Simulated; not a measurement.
# Field-gradient calculation, with input and output: CH$_{4}$N$_{2}$O

The run: field-gradient calculation of CH$_{4}$N$_{2}$O (P-42₁m, 16 atoms in the cell). Method and program: DFT, PBE, plane-wave PAW, default files, scalar-relativistic, no spin polarisation.

The structure derives from an entry of the Crystallography Open Database. Figures and captions count atoms from 1; the log counts them from 0 in places.

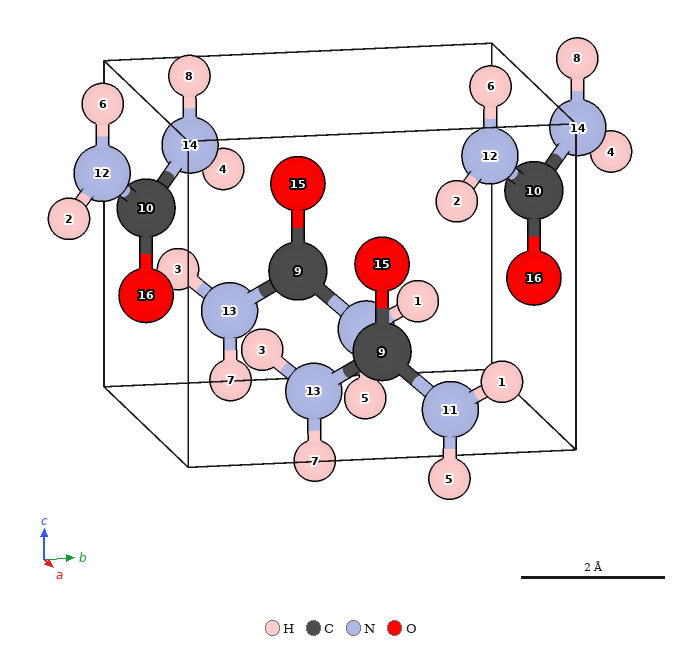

*The input geometry (ball-and-stick view of the cell of the calculation, seen slightly off an axis; atoms are numbered from 1 in the order of the input).*

Near neighbours in the crystal (not all of them lie inside the picture): H has 1 N at 1.00 Å; C has 2 N at 1.34 Å and 1 O at 1.26 Å; N has 1 C at 1.34 Å and 2 H at 1.00 Å; O has 1 C at 1.26 Å.

Summary:

```json
{"quantity": "outcome", "value": "converged"}
{"quantity": "space group (tolerance 0.01 Å)", "value": "P-42₁m (113)"}
{"quantity": "electrons treated", "value": "48"}
{"quantity": "free energy", "value": "−3303.0628 eV"}
{"quantity": "Fermi energy", "value": "2.734 eV"}
{"quantity": "gap on the k-point mesh", "value": "5.20 eV"}
{"quantity": "pressure", "value": "6.18 GPa"}
{"quantity": "field gradient V_zz (10²¹ V/m²)", "value": "H 3.91, H 3.91, H 3.91, H 3.91, H 3.93, H 3.93, H 3.93, H 3.93 (the first 8 of 16 sites)"}
{"quantity": "largest force (length of the vector)", "value": "1.071 eV/Å"}
{"quantity": "hardware", "value": "1 thread of an x86-64 CPU, shared host"}
{"quantity": "wall time", "value": "9.1 s"}
{"quantity": "peak memory", "value": "0.46 GiB"}
```

Input:
```yaml
crystal:
  lattice:
    - [5.578, 0.0, 0.0]
    - [0.0, 5.578, 0.0]
    - [0.0, 0.0, 4.686]
  atoms:
    - { symbol: H, position: [0.254, 0.754, 0.2849] }
    - { symbol: H, position: [0.754, 0.746, 0.7151] }
    - { symbol: H, position: [0.746, 0.246, 0.2849] }
    - { symbol: H, position: [0.246, 0.254, 0.7151] }
    - { symbol: H, position: [0.1427, 0.6427, 0.9662] }
    - { symbol: H, position: [0.6427, 0.8573, 0.0338] }
    - { symbol: H, position: [0.8573, 0.3573, 0.9662] }
    - { symbol: H, position: [0.3573, 0.1427, 0.0338] }
    - { symbol: C, position: [0.0, 0.5, 0.32826] }
    - { symbol: C, position: [0.5, 0.0, 0.67174] }
    - { symbol: "N", position: [0.14477, 0.64477, 0.17851] }
    - { symbol: "N", position: [0.64477, 0.85523, 0.82149] }
    - { symbol: "N", position: [0.85523, 0.35523, 0.17851] }
    - { symbol: "N", position: [0.35523, 0.14477, 0.82149] }
    - { symbol: O, position: [0.0, 0.5, 0.59622] }
    - { symbol: O, position: [0.5, 0.0, 0.40378] }
kpoints:
  mp_grid: { grid: [4, 4, 5] }
scf:
  occupations: { method: fermi_dirac, width: 0.02 }
hamiltonian:
  xc: pbe
  pseudopotentials: { kind: paw }
output:
  forces: true
  stress: true
  populations: true
  efg:
    quadrupole_moments_barn: { H: 0.00285783, "N": 0.02044, O: -0.02558 }
    contact_densities: true
```

Launch command:
```bash
dft run input.yaml --threads 1 --pin off --max-ram 2560MiB --backend cpu --events-out ev --progress --plain --runs-dir out
```

The program's output:
```
Engine: dft, x86_64-unknown-linux-gnu
Pseudopotentials: kind: paw
Pseudopotential: H, paw, valence charge 1, recommended cutoff 420 eV (normal), H.paw
Pseudopotential: C, paw, valence charge 4, recommended cutoff 420 eV (normal), C.paw
Pseudopotential: N, paw, valence charge 5, recommended cutoff 420 eV (normal), N.paw
Pseudopotential: O, paw, valence charge 6, recommended cutoff 420 eV (normal), O.paw
Functional definition: PBE
  parameter kappa = 0.804
  parameter beta = 0.06672455060314922
  exchange = pbe_x(kappa = kappa, mu = beta*pi^2/3)
  correlation = pbe_c(beta = beta)
Crystal: 16 atoms, lattice volume = 145.801 Å³
Basis set: ecut = 420 eV, 2867 PW (Γ), exchange–correlation on 80×80×64 points (8 copies of the dense FFT grid, shifted against one another)
Bands: 40, of which v1, the nominal top of the filled ones, is band 24 counted from 1 (23 counted from 0)
Symmetry: 8 space group operations
Space group: P-421m (ITA 113), of the structure as read, at distance tolerance 5.3e-5 Å
k-points: 18 of 80 (time reversal used)
Non-local potential: H, projectors of the file, l = 0: 2, l = 1: 1
Non-local potential: C, projectors of the file, l = 0: 2, l = 1: 2, l = 2: 1
Non-local potential: N, projectors of the file, l = 0: 2, l = 1: 2, l = 2: 1
Non-local potential: O, projectors of the file, l = 0: 2, l = 1: 2, l = 2: 1
PAW form: soft (Blöchl's): semilocal exchange-correlation on the pseudo side does not see the compensation charge
PAW one-centre angular grid: H, 110 points (default); XC on 64 Gauss nodes
PAW one-centre angular grid: C, 110 points (default); XC on 64 Gauss nodes
PAW one-centre angular grid: N, 110 points (default); XC on 64 Gauss nodes
PAW one-centre angular grid: O, 110 points (default); XC on 64 Gauss nodes
Initial density: superposition of atomic densities (neutral atoms: chi_scale 0, normalization atom), corrected by the library's trained network
Initial wavefunctions: pseudopotential atomic-orbital guess
Functional: x = pbe(κ = 0.804, μ = 0.2195149727645171), c = pbe(β = 0.06672455060314922)
SCF iter   1: F=—  HF=-3303.069449 eV  |F-HF|=—  |Δ(HF+E_count)|=         —  Δρ=4.53e-3  dr2=2.82e-2  ethr=1.77e-3  ⟨swp⟩=6.1  Hψ=3355  notcnv=0  defer=27
preconditioner: auto → Resta (q_TF=auto, 2.267 Å⁻¹)  ε∞=2.4  [insulator: Δε(μ)=5.160 eV  Ē_g=17.708 eV  σ=0.020 eV  W_gap=1.00  n_scr=30 (ndim 8)  ℏωp=21.3 eV  f_vac=0.189  D(μ)=0.00/eV (n_scr^D=0)  ε∞_Penn≈2.4]
SCF iter   2: F=—  HF=-3303.064367 eV  |F-HF|=—  |Δ(HF+E_count)|=   5.08e-3  Δρ=2.50e-3  dr2=4.49e-3  ethr=5.88e-5  ⟨swp⟩=2.0  Hψ=1387  notcnv=0  defer=197
SCF iter   3: F=—  HF=-3303.063332 eV  |F-HF|=—  |Δ(HF+E_count)|=   1.04e-3  Δρ=9.68e-4  dr2=9.21e-4  ethr=9.35e-6  ⟨swp⟩=2.2  Hψ=1045  notcnv=0  defer=197
SCF iter   4: F=—  HF=-3303.062984 eV  |F-HF|=—  |Δ(HF+E_count)|=   3.49e-4  Δρ=3.26e-4  dr2=1.20e-4  ethr=1.92e-6  ⟨swp⟩=3.0  Hψ=1046  notcnv=0  defer=197
SCF iter   5: F=—  HF=-3303.063000 eV  |F-HF|=—  |Δ(HF+E_count)|=   1.64e-5  Δρ=7.11e-5  dr2=7.52e-6  ethr=2.49e-7  ⟨swp⟩=2.4  Hψ=956  notcnv=0  defer=197
SCF iter   6: F=—  HF=-3303.062818 eV  |F-HF|=—  |Δ(HF+E_count)|=   1.82e-4  Δρ=1.79e-5  dr2=5.35e-7  ethr=1.57e-8  ⟨swp⟩=2.0  Hψ=907  notcnv=0  defer=197
SCF iter   7: F=-3303.062818 eV  HF=-3303.062818 eV  |F-HF|=4.82e-8  |Δ(HF+E_count)|=   3.02e-7  Δρ=6.38e-6  dr2=5.37e-8  ethr=2.08e-10  ⟨swp⟩=11.7  Hψ=4137  notcnv=0
SCF 1 converged in 7 iterations: F = -3303.062818 eV  dr2 = 5.37e-8
  greatest PAW one-centre occupation: 0.868 electrons in one spin orbital (limit 2), on the O atom at site 15 (counted from 0), in its partial waves of l = 0
SCF converged after 7 iterations
Free energy (F): -3303.062818 eV
Harris-Foulkes:  -3303.062818 eV  (|F-HF|=4.82e-8)
Internal energy: -3303.062818 eV  (E = F + TS)
E sigma→0 (E₀):  -3303.062818 eV
Fermi energy:    2.734268 eV
--- Per-component energies (eV) ---
  E_band       = -375.357009
  E_kinetic    = 1182.537742
  E_local      = -3311.665328  (includes V_loc(G=0)·N_el)
  E_nonlocal   = 349.896694
  E_hartree    = 1139.203907
  E_xc         = -552.893777
  E_vxc        = -701.170369  (∫ρ·V_xc dr)
  E_paw        = -1033.934371  (= ΣΔE_a)
  E_vpaw       = -173.356801  (= ΣTr[D̂ρ^β])
  E_aug_tail   = -0.004949  (compensation charges beyond the density's cutoff)
  E_ewald      = -1076.202736
  E_smearing   = -0.000000  (= −TS)
  E_closure    = -0.000000  (closes the sum)
  Σ components = -3303.062818   (vs F -3303.062818, Δ=0.00e0)
--- Forces (eV/Å), atoms counted from 1 ---
  atom   1  H      0.70634940     0.70634940     0.38634411
  atom   2  H      0.70634940    -0.70634940    -0.38634411
  atom   3  H     -0.70634940    -0.70634940     0.38634411
  atom   4  H     -0.70634940     0.70634940    -0.38634411
  atom   5  H      0.04252963     0.04252963    -1.05488644
  atom   6  H      0.04252963    -0.04252963     1.05488644
  atom   7  H     -0.04252963    -0.04252963    -1.05488644
  atom   8  H     -0.04252963     0.04252963     1.05488644
  atom   9  C     -0.00000000     0.00000000    -0.35528711
  atom  10  C     -0.00000000    -0.00000000     0.35528711
  atom  11  N     -0.29740598    -0.29740598     0.39373468
  atom  12  N     -0.29740598     0.29740598    -0.39373468
  atom  13  N      0.29740598     0.29740598     0.39373468
  atom  14  N      0.29740598    -0.29740598    -0.39373468
  atom  15  O      0.00000000     0.00000000     0.89541951
  atom  16  O      0.00000000    -0.00000000    -0.89541951
  max |Σ_I F_I| component: 2.81e-16 eV/Å
--- Stress (GPa, compression-positive) ---
        4.512251       0.000000       0.000000
        0.000000       4.512251      -0.000000
        0.000000      -0.000000       9.529031
  P = ⅓ Tr σ = 6.1845 GPa (61.845 kbar)
--- PAW observables at the nuclei: V_zz in 10²¹ V/m², potentials from the cell's mean, atoms counted from 1 ---
  atom   1  H  V_zz =    +3.906024   η = 0.1678   by run symmetry: allowed   C_q = +0.2699 MHz
            electrostatic potential = -34.165038 V   contact ρ = 3.191493 e/Å³
  atom   2  H  V_zz =    +3.906024   η = 0.1678   by run symmetry: allowed   C_q = +0.2699 MHz
            electrostatic potential = -34.165038 V   contact ρ = 3.191493 e/Å³
  atom   3  H  V_zz =    +3.906024   η = 0.1678   by run symmetry: allowed   C_q = +0.2699 MHz
            electrostatic potential = -34.165038 V   contact ρ = 3.191493 e/Å³
  atom   4  H  V_zz =    +3.906024   η = 0.1678   by run symmetry: allowed   C_q = +0.2699 MHz
            electrostatic potential = -34.165038 V   contact ρ = 3.191493 e/Å³
  atom   5  H  V_zz =    +3.931956   η = 0.1665   by run symmetry: allowed   C_q = +0.2717 MHz
            electrostatic potential = -34.079076 V   contact ρ = 3.206954 e/Å³
  atom   6  H  V_zz =    +3.931956   η = 0.1665   by run symmetry: allowed   C_q = +0.2717 MHz
            electrostatic potential = -34.079076 V   contact ρ = 3.206954 e/Å³
  atom   7  H  V_zz =    +3.931956   η = 0.1665   by run symmetry: allowed   C_q = +0.2717 MHz
            electrostatic potential = -34.079076 V   contact ρ = 3.206954 e/Å³
  atom   8  H  V_zz =    +3.931956   η = 0.1665   by run symmetry: allowed   C_q = +0.2717 MHz
            electrostatic potential = -34.079076 V   contact ρ = 3.206954 e/Å³
  atom   9  C  V_zz =    +2.488548   η = 0.0178   by run symmetry: allowed
            electrostatic potential = -405.134188 V   contact ρ = 867.093502 e/Å³
  atom  10  C  V_zz =    +2.488548   η = 0.0178   by run symmetry: allowed
            electrostatic potential = -405.134188 V   contact ρ = 867.093502 e/Å³
  atom  11  N  V_zz =    -7.977079   η = 0.2570   by run symmetry: allowed   C_q = -3.9426 MHz
            electrostatic potential = -506.829372 V   contact ρ = 1410.345313 e/Å³
  atom  12  N  V_zz =    -7.977079   η = 0.2570   by run symmetry: allowed   C_q = -3.9426 MHz
            electrostatic potential = -506.829372 V   contact ρ = 1410.345313 e/Å³
  atom  13  N  V_zz =    -7.977079   η = 0.2570   by run symmetry: allowed   C_q = -3.9426 MHz
            electrostatic potential = -506.829372 V   contact ρ = 1410.345313 e/Å³
  atom  14  N  V_zz =    -7.977079   η = 0.2570   by run symmetry: allowed   C_q = -3.9426 MHz
            electrostatic potential = -506.829372 V   contact ρ = 1410.345313 e/Å³
  atom  15  O  V_zz =   -12.185726   η = 0.9620   by run symmetry: allowed   C_q = +7.5371 MHz
            electrostatic potential = -615.876898 V   contact ρ = 2156.366988 e/Å³
  atom  16  O  V_zz =   -12.185726   η = 0.9620   by run symmetry: allowed   C_q = +7.5371 MHz
            electrostatic potential = -615.876898 V   contact ρ = 2156.366988 e/Å³
--- Band table (eV; the first three rows and the last of 18) ---
  k-point 0: bands = ["-20.3993", "-20.2107", "-16.9078", "-16.8710", "-15.8670", "-15.8670", "-9.6986", "-9.1151", "-8.3170", "-7.5344", "-7.4809", "-7.4809", "-5.9574", "-5.9574", "-4.4183", "-4.4183", "-4.0249", "-3.6297", "-0.9149", "-0.8962", "-0.8962", "-0.4618", "-0.4618", "0.1299", "5.3317", "6.1735", "6.1735", "8.2253", "9.2814", "9.7788", "9.7954", "9.7954", "10.7599", "10.9905", "11.7088", "11.8199", "12.4920", "12.4920", "12.7090", "12.7841"]
  k-point 1: bands = ["-20.3586", "-20.1860", "-17.0962", "-16.8683", "-15.8575", "-15.8575", "-9.5620", "-9.0797", "-8.0102", "-7.5805", "-7.5805", "-7.3783", "-5.9257", "-5.9257", "-4.4183", "-4.4183", "-4.3711", "-4.0227", "-0.8513", "-0.7639", "-0.7639", "-0.4692", "-0.4692", "0.0726", "5.6786", "6.3083", "6.3083", "8.3549", "9.2500", "9.2961", "9.6803", "9.6803", "9.8220", "11.1759", "11.5642", "12.0041", "12.0310", "12.0310", "12.7962", "13.0362"]
  k-point 2: bands = ["-20.2866", "-20.1464", "-17.3115", "-16.9516", "-15.8420", "-15.8420", "-9.3431", "-9.0584", "-7.7340", "-7.7340", "-7.2944", "-7.0166", "-5.8620", "-5.8620", "-5.0224", "-4.8389", "-4.4408", "-4.4408", "-0.7248", "-0.7214", "-0.7214", "-0.2906", "-0.2906", "-0.0441", "6.3912", "6.5202", "6.5202", "7.6786", "8.9461", "9.1893", "9.5515", "9.5515", "9.9051", "10.8009", "11.4502", "11.4809", "11.4809", "12.4639", "12.8492", "12.8492"]
  k-point 17: bands = ["-20.2159", "-20.2159", "-17.1262", "-17.1262", "-15.8577", "-15.8577", "-9.1864", "-9.1864", "-7.7647", "-7.7647", "-7.1471", "-7.1471", "-5.8909", "-5.8909", "-4.9166", "-4.9166", "-4.4645", "-4.4645", "-0.7954", "-0.7954", "-0.3260", "-0.3260", "-0.0921", "-0.0921", "6.2884", "6.2884", "8.2756", "8.2756", "8.4957", "8.4957", "9.3661", "9.3661", "9.5053", "9.5053", "12.0102", "12.0102", "12.0387", "12.0387", "13.3650", "13.3650"]
--- Löwdin populations: 16 sites ---
  site symbol       q [e]
     0      H      0.6712
     1      H      0.6712
     2      H      0.6712
     3      H      0.6712
     4      H      0.6738
     5      H      0.6738
     6      H      0.6738
     7      H      0.6738
     8      C      3.4644
     9      C      3.4644
    10      N      5.4911
    11      N      5.4911
    12      N      5.4911
    13      N      5.4911
    14      O      6.5536
    15      O      6.5536
  spilling = 0.012908 (of n_electrons = 48.000000)
```

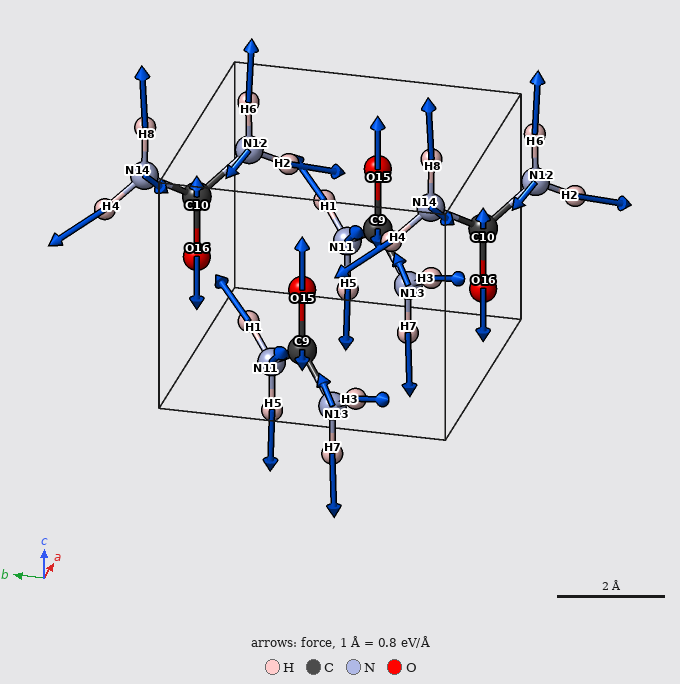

*Forces on the atoms as blue arrows (ball-and-stick view of the cell of the calculation, seen at an oblique angle; atoms are numbered from 1 in the order of the input).*

The largest act on H1, H2, H3, H4 (1.07 eV/Å); H5, H6, H7, H8 (1.06 eV/Å); O15, O16 (0.90 eV/Å); all 4 N atoms (0.58 eV/Å), among others. The geometry is not a stationary point of this energy.

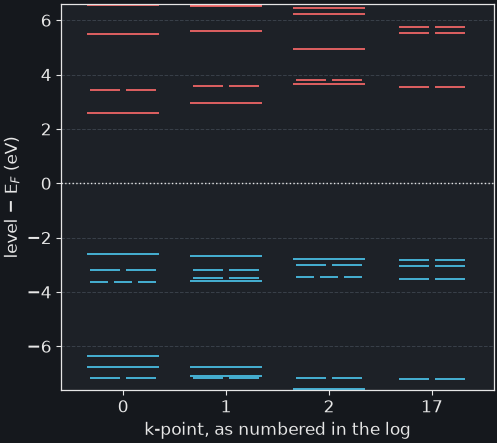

*Kohn–Sham levels near the Fermi level (dotted) at the few k-points that the log prints; levels within 0.02 eV of each other stand side by side.*

Among these points the highest filled and lowest empty levels are 5.20 eV apart, which is the gap on the mesh.
